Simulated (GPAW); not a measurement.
TiNCl (Pmmn), treated twice.

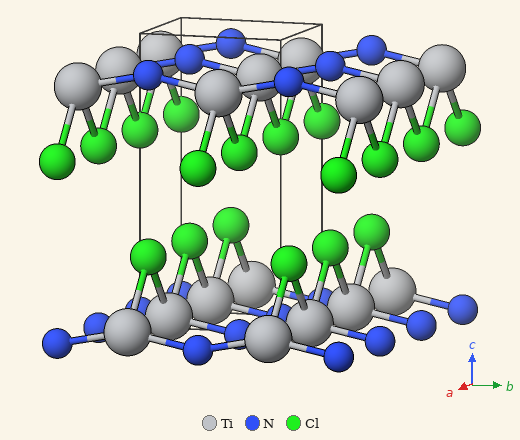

The structure (titanium light grey, nitrogen blue, chlorine green). 3×2×1 cells are drawn. Some periodic images of atoms are drawn too.

```
Ti N Cl
1.0
     3.25800    0.00000    0.00000
     0.00000    3.93700    0.00000
     0.00000    0.00000    7.80300
Ti N Cl
2 2 2
Direct
  0.00000 0.50000 0.10000
  0.50000 0.00000 0.90000
  0.50000 0.50000 0.95000
  0.00000 0.00000 0.05000
  0.50000 0.50000 0.33000
  0.00000 0.00000 0.67000
```

The cell and positions come from the Crystallography Open Database and are kept as given unless a step says otherwise.

The first (GPAW, G0W0 on LDA, PAW, 4×4×2 mesh, 227 bands, screening to 100 eV, Godby-Needs plasmon pole) moved the gap on the mesh from 0.53 eV to 1.68 eV.

Question: What gap does the second give (GPAW, G0W0 with rALDA vertex on LDA, PAW, 4×4×2 mesh, 105 bands, screening to 60 eV, Godby-Needs plasmon pole)?

1.63 eV, that is −0.05 eV from the first. 

These stock PAW sets were not made for GW.

In the G0W0 with rALDA vertex run levels were corrected at 2 k points alone, so a gap called «on the mesh» is the least over those, and an edge elsewhere would be missed.

Measured cost of this study's runs, whether or not they are used above (GPAW, LDA, TiNCl, 6 atoms, k-mesh 4×4×2, cutoff 600 eV), all on 4 MPI ranks of Arm Neoverse V2, shared host:

| run | bands | screening cutoff | frequencies | wall time |
| --- | --- | --- | --- | --- |
| states at fixed density | 237 | – | – | 2.4 min |
| GW | 227 | 100 eV | plasmon pole | 14 min |
| GW | 105 | 60 eV | plasmon pole | 3.6 min |

Each time is that of one step. Some steps read the files of earlier runs, which need not all be listed here.

[Paths, hosts, dates, memory and timing lines, banners, echoed tables and standing remarks are left out of the program output.]

[Logs are printed without paths, hosts, clocks, repeated set-up lines and the standing remarks that a program may print on its own settings, such as how far it seeks lower states.]

[Runs of the session that timed out or met a known fault of the program may be left out.]

[Hosts, paths, dates, database ids (printed as entryN), source tags and the programs' standing remarks are cut or masked in the printed files.]
